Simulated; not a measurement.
**CHAl (triplet): correlated methods under varied settings at scale of all distances = 1.000**

Aim: run CHAl (triplet) at one geometry under a spread of methods and options, and see what each costs and gives.

Method: the settings change from run to run; program: unnamed code, Gaussian basis.

17 further runs of the same task are left out: 17 that didn't finish.

## Step 1: The geometry

The geometry derives from a PBE0/def2-TZVP stationary point (not a proven minimum). All distances are scaled together.

3 atoms, charge 0, spin multiplicity 3.

Atoms are counted from 1 here; the program's logs count them from 0.

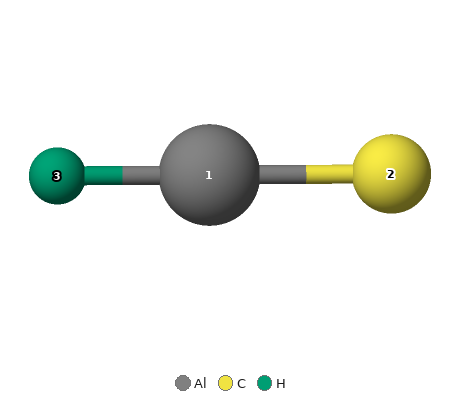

The geometry (aluminium grey, carbon yellow, hydrogen teal); atoms are numbered from 1 in the order of the file.

## Step 2: CCSD(T) on UHF/6-31G

File in.yaml:

```yaml
crystal:
  periodic: [false, false, false]
  atoms:
    - {symbol: Al, position_ang: [0.000000, 0.000000, 0.105100]}
    - {symbol: C, position_ang: [0.000000, 0.000000, -1.811100]}
    - {symbol: H, position_ang: [0.000000, 0.000000, 1.706000]}
basis:
  gaussian: {orbitals: 6-31G, point_charges: [{charge: -0.50, position_ang: [4.260, 0.739, -0.885]}]}
magnetization: {spin_polarized: true, initial_magnetization: 2}
correlation: {method: ccsd_t, electrons: outside_noble_gas}
scf: {lower_state_search: off}
output: {forces: true}
```

Started as:

```
> dft run in.yaml --threads 1 --pin off --events-out ev --progress --plain --max-ram 2393MiB
```

Log, cut to the lines that bear on the results:

```text
Functional definition: HF
  name "HF"
  cite "Fock, Z. Phys. 61, 126 (1930) doi:10.1007/BF01340294"
  parent pbe
[...]
297 factors; integrals over basis functions are off by at most 1.3e-4 eV
[...]
mean field -7622.77743767 eV, -280.1319039303 hartree, gradient 6.5e-7 eV, S^2 2.741763; 0 other end points of the search recorded, 0 dependent functions left out
6 core orbitals not correlated: weight in the atoms' cores, before any rotation towards them, 1.000 or more for the frozen orbitals, at most 0.000 for the correlated occupied ones
reference -7622.77743767 eV, -280.1319039303 hartree; 5, 3 occupied and 13, 15 virtual orbitals, 297 factors
second order -1.65649337 eV of doubles, -0.00000000 eV of singles
cycle   1  -2.01603702 eV  change   -3.6e-1 eV  update   8.1e-2
[...]
cycle  25  -2.60099126 eV  change   -5.8e-9 eV  update   3.6e-8
perturbative correction -0.09976765 eV, -0.0036663935 hartree
[...]
the multipliers restart with 30 DIIS vectors
Total energy: -7625.47819658 eV, -280.2311549896 hartree
Atom 0 at     0.000000     0.000000     0.105100 Å, force     0.247567     0.042948    -1.536445 eV/Å
Atom 1 at     0.000000     0.000000    -1.811100 Å, force    -0.138411    -0.024011     1.560876 eV/Å
Atom 2 at     0.000000     0.000000     1.706000 Å, force    -0.054423    -0.009442    -0.078958 eV/Å
Dipole moment:     0.071728     0.012443     0.354071 e Å
Checks for a lower state left out: starts, cluster_reference, orbital_swaps, neighbouring_geometries, increment
```

Run time: 9.5 s. Hardware: 1 thread of Intel Xeon at 2.50GHz, shared host.

From the report: ⟨S²⟩ of the determinant 2.742 (pure triplet: 2.00); correlation -2.7008 eV; T1 0.085; largest double amplitude 0.19. The determinant is far from a pure spin state, so its energy mixes those of several spin states (harmless only where they are near-degenerate, as at dissociation).

## Step 3: MRCISD+Q(4,4)/6-31G

File in.yaml:

```yaml
crystal:
  periodic: [false, false, false]
  atoms:
    - {symbol: Al, position_ang: [0.000000, 0.000000, 0.105100]}
    - {symbol: C, position_ang: [0.000000, 0.000000, -1.811100]}
    - {symbol: H, position_ang: [0.000000, 0.000000, 1.706000]}
basis:
  gaussian: {orbitals: 6-31G}
magnetization: {spin_polarized: false, initial_magnetization: 2}
correlation: {method: fic_mrcisd_q, electrons: valence, active_space: {window: {electrons: 4, orbitals: 4}, states: [{multiplicity: 3, weights: [1, 1]}, {multiplicity: 5, weights: [1]}]}}
accuracy: high
```

Same command.

Log:

```text
Functional definition: HF
  name "HF"
  cite "Fock, Z. Phys. 61, 126 (1930) doi:10.1007/BF01340294"
  parent pbe
  exchange = exact_x
  correlation = 0
524 factors; integrals over basis functions are off by at most 2.8e-9 eV
mean field evaluation 1: about -7621.8211 eV, gradient 1.1e1 eV
mean field evaluation 2: about -7621.8234 eV, gradient 1.1e1 eV
mean field evaluation 4: about -7622.3100 eV, gradient 3.5e0 eV
mean field evaluation 8: about -7622.3625 eV, gradient 1.2e-1 eV
mean field evaluation 16: about -7621.4999 eV, gradient 2.9e0 eV
mean field evaluation 32: about -7622.3523 eV, gradient 3.7e-1 eV
mean field evaluation 64: about -7621.5997 eV, gradient 5.8e-8 eV
mean field -7622.36282755 eV, -280.1166672893 hartree, gradient 4.7e-8 eV, S^2 2.000000; 7 other end points of the search recorded, 0 dependent functions left out
reference -7622.36282755 eV, -280.1166672893 hartree; 11, 9 occupied and 13, 15 virtual orbitals, 524 factors
state -7622.77153589 eV, -280.1316870439 hartree
state -7622.02760367 eV, -280.1043480391 hartree
contracted CI cycle   1: correlation 0.00000000 eV, 0.0000000000 hartree, residual 9.94e0 eV
contracted CI cycle   2: correlation -2.24219112 eV, -0.0823990038 hartree, residual 2.31e0 eV
contracted CI cycle   3: correlation -2.39922364 eV, -0.0881698425 hartree, residual 7.73e-1 eV
contracted CI cycle   4: correlation -2.41716188 eV, -0.0888290608 hartree, residual 3.04e-1 eV
contracted CI cycle   5: correlation -2.41965576 eV, -0.0889207092 hartree, residual 1.39e-1 eV
contracted CI cycle   6: correlation -2.42022371 eV, -0.0889415810 hartree, residual 5.56e-2 eV
contracted CI cycle   7: correlation -2.42031469 eV, -0.0889449243 hartree, residual 2.06e-2 eV
contracted CI cycle   8: correlation -2.42032718 eV, -0.0889453833 hartree, residual 8.03e-3 eV
contracted CI cycle   9: correlation -2.42032935 eV, -0.0889454631 hartree, residual 2.96e-3 eV
contracted CI cycle  10: correlation -2.42032964 eV, -0.0889454739 hartree, residual 1.04e-3 eV
contracted CI cycle  11: correlation -2.42032968 eV, -0.0889454751 hartree, residual 3.65e-4 eV
contracted CI cycle  12: correlation -2.42032968 eV, -0.0889454753 hartree, residual 1.18e-4 eV
contracted CI cycle  13: correlation -2.42032968 eV, -0.0889454753 hartree, residual 4.41e-5 eV
contracted CI cycle  14: correlation -2.42032968 eV, -0.0889454753 hartree, residual 1.73e-5 eV
contracted CI cycle  15: correlation -2.42032968 eV, -0.0889454753 hartree, residual 7.26e-6 eV
contracted CI cycle  16: correlation -2.42032968 eV, -0.0889454753 hartree, residual 3.10e-6 eV
state -7622.77153589 eV, -280.1316870439 hartree; corrected -7625.39965208 eV, -280.2282685326 hartree
contracted CI cycle   1: correlation 0.00000000 eV, 0.0000000000 hartree, residual 1.08e1 eV
contracted CI cycle   2: correlation -2.71438615 eV, -0.0997518511 hartree, residual 2.97e0 eV
contracted CI cycle   3: correlation -2.97572491 eV, -0.1093558733 hartree, residual 8.76e-1 eV
contracted CI cycle   4: correlation -3.00444366 eV, -0.1104112681 hartree, residual 3.28e-1 eV
contracted CI cycle   5: correlation -3.00792972 eV, -0.1105393783 hartree, residual 1.21e-1 eV
contracted CI cycle   6: correlation -3.00831840 eV, -0.1105536621 hartree, residual 4.03e-2 eV
contracted CI cycle   7: correlation -3.00836401 eV, -0.1105553383 hartree, residual 1.30e-2 eV
contracted CI cycle   8: correlation -3.00836913 eV, -0.1105555262 hartree, residual 5.12e-3 eV
contracted CI cycle   9: correlation -3.00836978 eV, -0.1105555504 hartree, residual 2.27e-3 eV
contracted CI cycle  10: correlation -3.00836992 eV, -0.1105555555 hartree, residual 8.71e-4 eV
contracted CI cycle  11: correlation -3.00836995 eV, -0.1105555564 hartree, residual 3.47e-4 eV
contracted CI cycle  12: correlation -3.00836995 eV, -0.1105555565 hartree, residual 1.34e-4 eV
contracted CI cycle  13: correlation -3.00836995 eV, -0.1105555565 hartree, residual 4.62e-5 eV
contracted CI cycle  14: correlation -3.00836995 eV, -0.1105555565 hartree, residual 1.75e-5 eV
contracted CI cycle  15: correlation -3.00836995 eV, -0.1105555565 hartree, residual 6.32e-6 eV
contracted CI cycle  16: correlation -3.00836995 eV, -0.1105555565 hartree, residual 2.13e-6 eV
contracted CI cycle  17: correlation -3.00836995 eV, -0.1105555565 hartree, residual 6.66e-7 eV
contracted CI cycle  18: correlation -3.00836995 eV, -0.1105555565 hartree, residual 2.08e-7 eV
state -7622.02760367 eV, -280.1043480391 hartree; corrected -7625.46780101 eV, -280.2307729594 hartree
state -7621.60263072 eV, -280.0887305712 hartree
contracted CI cycle   1: correlation 0.00000000 eV, 0.0000000000 hartree, residual 9.32e0 eV
contracted CI cycle   2: correlation -1.99598638 eV, -0.0733511464 hartree, residual 1.70e0 eV
contracted CI cycle   3: correlation -2.09763413 eV, -0.0770866323 hartree, residual 6.21e-1 eV
contracted CI cycle   4: correlation -2.10881331 eV, -0.0774974596 hartree, residual 2.35e-1 eV
contracted CI cycle   5: correlation -2.11056665 eV, -0.0775618940 hartree, residual 9.70e-2 eV
contracted CI cycle   6: correlation -2.11089585 eV, -0.0775739915 hartree, residual 3.82e-2 eV
contracted CI cycle   7: correlation -2.11093813 eV, -0.0775755456 hartree, residual 1.32e-2 eV
contracted CI cycle   8: correlation -2.11094351 eV, -0.0775757433 hartree, residual 4.58e-3 eV
contracted CI cycle   9: correlation -2.11094421 eV, -0.0775757690 hartree, residual 1.64e-3 eV
contracted CI cycle  10: correlation -2.11094430 eV, -0.0775757722 hartree, residual 6.72e-4 eV
contracted CI cycle  11: correlation -2.11094431 eV, -0.0775757726 hartree, residual 2.05e-4 eV
contracted CI cycle  12: correlation -2.11094431 eV, -0.0775757727 hartree, residual 7.24e-5 eV
contracted CI cycle  13: correlation -2.11094431 eV, -0.0775757727 hartree, residual 2.64e-5 eV
contracted CI cycle  14: correlation -2.11094431 eV, -0.0775757727 hartree, residual 8.20e-6 eV
contracted CI cycle  15: correlation -2.11094431 eV, -0.0775757727 hartree, residual 3.28e-6 eV
contracted CI cycle  16: correlation -2.11094431 eV, -0.0775757727 hartree, residual 1.41e-6 eV
state -7621.60263072 eV, -280.0887305712 hartree; corrected -7623.86609018 eV, -280.1719111720 hartree
Total energy: -7624.91118109 eV, -280.2103175546 hartree
```

Wall time 8 s (1 thread of Intel Xeon at 2.50GHz, shared host).

From the report: 18 determinants; active occupations (of the averaged states) 1.32, 1.24, 1.00, 0.45.

## Step 4: CISD/6-31G

File in.yaml:

```yaml
crystal:
  periodic: [false, false, false]
  atoms:
    - {symbol: Al, position_ang: [0.000000, 0.000000, 0.105100]}
    - {symbol: C, position_ang: [0.000000, 0.000000, -1.811100]}
    - {symbol: H, position_ang: [0.000000, 0.000000, 1.706000]}
basis:
  gaussian: {orbitals: 6-31G}
magnetization: {spin_polarized: false, initial_magnetization: 2}
correlation: {active_space: {ras: {orbitals: [3, 2, 13], electrons: 8, max_holes: 2, max_particles: 2}, fixed_orbitals: true}}
accuracy: high
```

Launched as before.

Log:

```text
Functional definition: HF
  name "HF"
  cite "Fock, Z. Phys. 61, 126 (1930) doi:10.1007/BF01340294"
  parent pbe
  exchange = exact_x
  correlation = 0
524 factors; integrals over basis functions are off by at most 2.8e-9 eV
mean field evaluation 1: about -7621.8211 eV, gradient 1.1e1 eV
mean field evaluation 2: about -7621.8234 eV, gradient 1.1e1 eV
mean field evaluation 4: about -7622.3100 eV, gradient 3.5e0 eV
mean field evaluation 8: about -7622.3625 eV, gradient 1.2e-1 eV
mean field evaluation 16: about -7621.4999 eV, gradient 2.9e0 eV
mean field evaluation 32: about -7622.3523 eV, gradient 3.7e-1 eV
mean field -7622.36282755 eV, -280.1166672893 hartree, gradient 4.7e-8 eV, S^2 2.000000; 7 other end points of the search recorded, 0 dependent functions left out
reference -7622.36282755 eV, -280.1166672893 hartree; 11, 9 occupied and 13, 15 virtual orbitals, 524 factors
state -7625.41410172 eV, -280.2287995468 hartree
Total energy: -7625.41410172 eV, -280.2287995468 hartree
```

Wall time 4.2 s (1 thread of Intel Xeon at 2.50GHz, shared host).

From the report: 3,908 determinants.

(Continued in part 2 of 2.)
